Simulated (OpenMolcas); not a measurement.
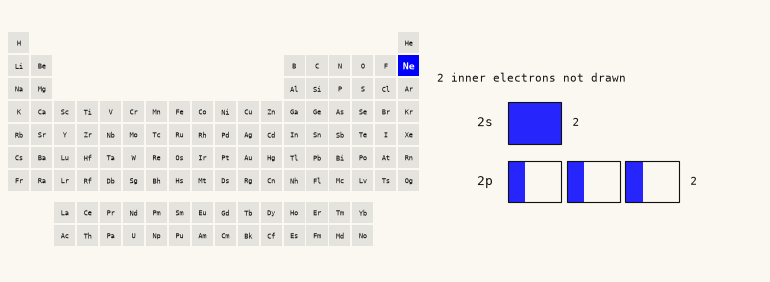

Figure 1. Left, the place of neon in the periodic table; right, the outer shells of the leading configuration of the lowest level: a box for each of the 2l + 1 orbitals, shaded by the share of the shell that is filled, with the electron count at the right.

# Multiconfigurational calculation, with input and output: Ne⁴⁺

- system: Ne⁴⁺.
- method: state-averaged CASSCF, active space 2 electrons in the shell 2p, basis ANO-R1, X2C scalar Hamiltonian, spin-orbit coupling by RASSI with atomic mean-field integrals (OpenMolcas)

**The input**
```
&GATEWAY
Coord
1

Ne 0.0 0.0 0.0
Basis=ANO-R1
Group=XYZ
NoMove
AngMom=0.0 0.0 0.0
AMFI
&SEWARD
&RASSCF
FileOrb=start.orb
Symmetry=1
Spin=3
nActEl=2 0 0
Inactive=2 0
Ras2=0 3
CIRoot=3 3 1
SDav=3
CIMx=300
Iter=120 100
PrWF=0.3
OrbListing=Nothing
MaxOrb=0
Atom
>>> COPY $Project.JobIph JOB001
&RASSCF
FileOrb=start.orb
Symmetry=1
Spin=1
nActEl=2 0 0
Inactive=2 0
Ras2=0 3
CIRoot=6 6 1
SDav=6
CIMx=300
Iter=120 100
PrWF=0.3
OrbListing=Nothing
MaxOrb=0
Atom
>>> COPY $Project.JobIph JOB002
&RASSI
NrOfJobIphs=2 3 6
1 2 3
1 2 3 4 5 6
IphNames
JOB001
JOB002
EJob
SpinOrbit
DIPRint=1.0
SOCoupling=1000.0
Subsets=2
MEES
Property=10
'ANGMOM' 1 'ANGMOM' 2 'ANGMOM' 3 'MLTPL  1' 1 'MLTPL  1' 2 'MLTPL  1' 3
'AMFI' 1 'AMFI' 2 'AMFI' 3 'MLTPL  2' 6
SOProperty=3
'ANGMOM' 1 'ANGMOM' 2 'ANGMOM' 3
```

The file start.orb holds starting orbitals from an earlier step. A driver script formed the levels outside the program, from RASSI's spin-orbit matrix and the active-space energies, averaged over the components of each term or state.

Run as:
```bash
OMP_NUM_THREADS=1 MOLCAS_MEM=1689 MOLCAS_PROJECT=a pymolcas a.inp > a.log  # once for each step of the input, in one work folder
```

**Log (extracts)**
```
--- SEWARD ---
Basis set label: NE.ANO-R...3S2P1D.

      Electronic valence basis set:
      ------------------
      Associated Effective Charge  10.000000 au
      Associated Actual Charge     10.000000 au
      Nuclear Model: Finite nucleus - Gaussian distribution
        Gaussian exponent, Xi/bohr**(-2):  5.21057E+08

      Shell  nPrim  nBasis  Cartesian Spherical Contaminant
         s      14       3        X
         p       8       2        X
         d       4       1                 X
                  Relativistic X2C integrals
                  Atomic mean-field integrals
--- RASSCF ---
Wave function specifications:
      -----------------------------

      Number of closed shell electrons           4
      Number of electrons in active shells       2
      Max number of holes in RAS1 space          0
      Max nr of electrons in RAS3 space          0
      Number of inactive orbitals                2
      Number of active orbitals                  3
      Number of secondary orbitals               9
      Spin quantum number                      1.0
      State symmetry                             1
Orbital specifications:
      -----------------------

      Symmetry species                           1   2
                                                ag  au
      Frozen orbitals                            0   0
      Inactive orbitals                          2   0
      Active orbitals                            0   3
      RAS1 orbitals                              0   0
      RAS2 orbitals                              0   3
      RAS3 orbitals                              0   0
      Secondary orbitals                         6   3
      Deleted orbitals                           0   0
      Number of basis functions                  8   6
      Number of CSFs                             3
      Number of root(s) required                 3
      Iter CI   SX   CI       RASSCF       Energy    max ROT     max BLB   max BLB  Level Ln srch  Step   QN
          iter iter root      energy       change     param      element    value   shift minimum  type update
 Nr of preliminary CI iterations:   1
        1   1    4    0  -120.00647330    0.00E+00  -2.64E-01*   2   3 1  6.36E-01*  0.00   0.00    SX    NO
        2   1    4    0  -120.53887594   -5.32E-01*  8.73E-03    2   3 1  7.13E-02*  0.00   0.00    SX    NO
        3   1    4    0  -120.53960244   -7.26E-04* -6.89E-04    2   3 1  5.62E-03*  0.00   0.00    SX    NO
        4   1    3    0  -120.53960815   -5.71E-06* -6.35E-05    2   3 1  5.18E-04*  0.00   0.00    SX    NO
        5   1    3    0  -120.53960820   -4.90E-08*  6.71E-06    2   3 1  3.83E-05   0.00   1.00    QN   YES
        6   1    2    0  -120.53960820   -4.76E-10  -2.08E-07    2   3 1 -1.11E-06   0.00   0.97    QN   YES
      Convergence after  6 iterations
        7   1    2    0  -120.53960820   -4.97E-13  -2.08E-07    1   3 1 -3.19E-08   0.00   0.97    QN   YES
      Natural orbitals and occupation numbers for root  1
      sym 2:   0.000000   1.000000   1.000000
      Natural orbitals and occupation numbers for root  2
      sym 2:   1.000000   1.000000   0.000000
      Natural orbitals and occupation numbers for root  3
      sym 2:   1.000000   0.000000   1.000000
::    RASSCF root number  1 Total energy:   -120.53960820
::    RASSCF root number  2 Total energy:   -120.53960820
::    RASSCF root number  3 Total energy:   -120.53960820
--- RASSCF ---
Wave function specifications:
      -----------------------------

      Number of closed shell electrons           4
      Number of electrons in active shells       2
      Max number of holes in RAS1 space          0
      Max nr of electrons in RAS3 space          0
      Number of inactive orbitals                2
      Number of active orbitals                  3
      Number of secondary orbitals               9
      Spin quantum number                      0.0
      State symmetry                             1
Orbital specifications:
      -----------------------

      Symmetry species                           1   2
                                                ag  au
      Frozen orbitals                            0   0
      Inactive orbitals                          2   0
      Active orbitals                            0   3
      RAS1 orbitals                              0   0
      RAS2 orbitals                              0   3
      RAS3 orbitals                              0   0
      Secondary orbitals                         6   3
      Deleted orbitals                           0   0
      Number of basis functions                  8   6
      Number of CSFs                             6
      Number of root(s) required                 6
      Iter CI   SX   CI       RASSCF       Energy    max ROT     max BLB   max BLB  Level Ln srch  Step   QN
          iter iter root      energy       change     param      element    value   shift minimum  type update
 Nr of preliminary CI iterations:   1
        1   1    2    0  -120.35535677    0.00E+00   1.36E-02    1   4 2 -2.69E-02*  0.00   0.00    SX    NO
        2   1    3    0  -120.35634342   -9.87E-04* -1.37E-03    1   4 2  2.72E-03*  0.00   0.00    SX    NO
        3   1    2    0  -120.35635370   -1.03E-05*  1.38E-04    1   4 2 -2.73E-04*  0.00   0.00    SX    NO
        4   1    2    0  -120.35635380   -1.02E-07* -1.37E-05    1   4 2  2.71E-05   0.00   0.00    SX    NO
        5   1    2    0  -120.35635380   -1.02E-09   1.25E-06    1   4 2 -2.73E-06   0.00   0.91    QN   YES
      Convergence after  5 iterations
        6   1    2    0  -120.35635380   -1.02E-11   1.25E-06    2   3 1  5.67E-08   0.00   0.91    QN   YES
      Natural orbitals and occupation numbers for root  1
      sym 2:   0.010145   1.095267   0.894588
      Natural orbitals and occupation numbers for root  2
      sym 2:   1.090680   0.009135   0.900185
      Natural orbitals and occupation numbers for root  3
      sym 2:   0.333333   0.333333   1.333333
::    RASSCF root number  1 Total energy:   -120.39280196
::    RASSCF root number  2 Total energy:   -120.39280196
::    RASSCF root number  3 Total energy:   -120.39280196
::    RASSCF root number  4 Total energy:   -120.39280196
::    RASSCF root number  5 Total energy:   -120.39280196
::    RASSCF root number  6 Total energy:   -120.17411298
--- RASSI ---
SPIN-FREE ENERGIES:
  (Shifted by EMIN (a.u.) =       -120.5396081968)

 SF State       Relative EMIN(au)   Rel lowest level(eV)    D:o, cm**(-1)      L_eff

     1             0.0000000000        0.0000000000              0.0000         1.0
     2             0.0000000000        0.0000000000              0.0000         1.0
     3             0.0000000000        0.0000000000              0.0000         1.0
     4             0.1468062324        3.9948010919          32220.2437         2.0
     5             0.1468062324        3.9948010919          32220.2437         2.0
     6             0.1468062324        3.9948010919          32220.2437         2.0
     7             0.1468062324        3.9948010919          32220.2437         2.0
     8             0.1468062324        3.9948010919          32220.2437         2.0
     9             0.3654952153        9.9456314755          80216.9277         0.0
     Dipole printing threshold changed to   1.00000000E+00
Eigenvalues of complex Hamiltonian:
   -----------------------------------
  (Shifted by EMIN (a.u.) =       -120.5396081968)

 SO State       Relative EMIN(au)   Rel lowest level(eV)    D:o, cm**(-1)     J-value

     1            -0.0036650377        0.0000000000              0.0000         0.0
     2            -0.0017980639        0.0508029432            409.7534         0.8
     3            -0.0017980639        0.0508029432            409.7534         0.9
     4            -0.0017980639        0.0508029432            409.7534         0.7
     5             0.0017542198        0.1474655072           1189.3895         1.4
     6             0.0017542198        0.1474655072           1189.3895         1.6
     7             0.0017542198        0.1474655072           1189.3895         1.6
     8             0.0017542198        0.1474655072           1189.3895         1.9
     9             0.0017542198        0.1474655072           1189.3895         1.1
    10             0.1468500765        4.0957249089          33034.2492         1.3
    11             0.1468500765        4.0957249089          33034.2492         1.8
    12             0.1468500765        4.0957249089          33034.2492         1.8
    13             0.1468500765        4.0957249089          33034.2492         1.1
    14             0.1468500765        4.0957249089          33034.2492         1.7
    15             0.3655641251       10.0472373619          81036.4344         0.0
Weights of the five most important spin-orbit-free states for each spin-orbit state.

 SO State  Total energy (au)           Spin-free states, spin, and weights
 -------------------------------------------------------------------------------------------------------
    1        -0.003665       1 1.0  0.3333    3 1.0  0.3333    2 1.0  0.3333    9 0.0  0.0002    5 0.0  0.0000
    2        -0.001798       3 1.0  0.4408    2 1.0  0.3739    1 1.0  0.1853    5 0.0  0.0000    7 0.0  0.0000
    3        -0.001798       3 1.0  0.4070    1 1.0  0.3148    2 1.0  0.2783    7 0.0  0.0000    6 0.0  0.0000
    4        -0.001798       1 1.0  0.4999    2 1.0  0.3478    3 1.0  0.1523    9 0.0  0.0000    5 0.0  0.0000
    5         0.001754       3 1.0  0.5304    1 1.0  0.2426    2 1.0  0.2267    8 0.0  0.0001    6 0.0  0.0001
    6         0.001754       2 1.0  0.3670    3 1.0  0.3641    1 1.0  0.2686    6 0.0  0.0002    7 0.0  0.0001
    7         0.001754       1 1.0  0.5112    2 1.0  0.3674    3 1.0  0.1212    7 0.0  0.0001    5 0.0  0.0001
    8         0.001754       3 1.0  0.5812    2 1.0  0.2534    1 1.0  0.1652    4 0.0  0.0002    8 0.0  0.0001
    9         0.001754       1 1.0  0.4786    2 1.0  0.4518    3 1.0  0.0693    5 0.0  0.0001    4 0.0  0.0001
   10         0.146850       8 0.0  0.9997    1 1.0  0.0001    3 1.0  0.0001    2 1.0  0.0000    6 0.0  0.0000
   11         0.146850       7 0.0  0.9997    1 1.0  0.0001    3 1.0  0.0001    2 1.0  0.0000    6 0.0  0.0000
   12         0.146850       6 0.0  0.9997    2 1.0  0.0002    3 1.0  0.0001    1 1.0  0.0001    8 0.0  0.0000
```

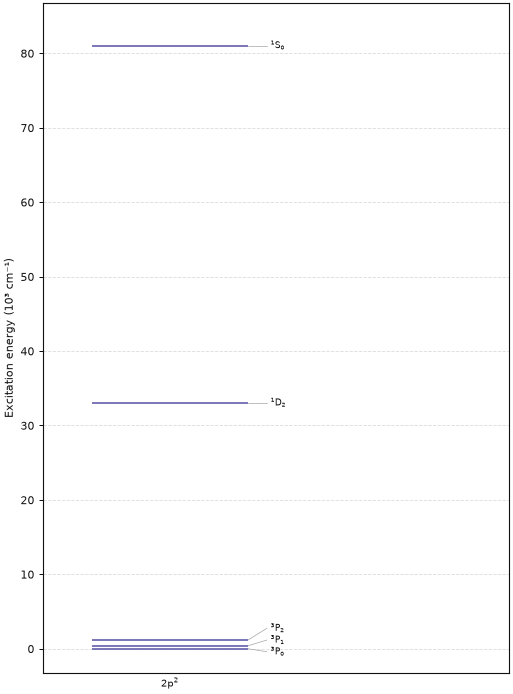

Figure 2. Level diagram of Ne⁴⁺. The lowest level is 2p² ³P₀. The first excited level, 2p² ³P₁, lies at 410 cm⁻¹. The ground term spreads over 1,190 cm⁻¹ in the order J = 0, 1, 2, a normal multiplet. All levels drawn have even parity, so no electric dipole line joins them. The leading LS term holds 100 % of a level on average. Spin-orbit coupling puts the ground level 804 cm⁻¹ below the lowest spin-free term.

```
Configuration  Level  E (cm⁻¹)  LS purity (%)
          2p²    ³P₀         0            100
          2p²    ³P₁       410            100
          2p²    ³P₂     1,189            100
          2p²    ¹D₂    33,030            100
          2p²    ¹S₀    81,040            100
```

**Key numbers**

```tsv
quantity	value
outcome	converged
lowest level	2p² ³P₀
first excited level	2p² ³P₁, 410 cm⁻¹ (measured: 412)
energy of the lowest spin-free term	−120.53961 hartree
energy of the lowest spin-orbit level	−120.54327 hartree
largest spread among components of a term	0.0 cm⁻¹
hardware	1 CPU thread, shared host
wall time	2 s
```

**Notes**

Against measured levels the run misses widely: 2s2 2p2 1S J = 0 comes out at 81,036 cm⁻¹ where 63,914 cm⁻¹ is measured. Without dynamic correlation the splittings between terms come out too large, often by 20 to 50 %. Limits: small basis contracted for the neutral atom, rough for a high charge; closed s shell leaves the highest p terms too high; only configurations of the active space are included.
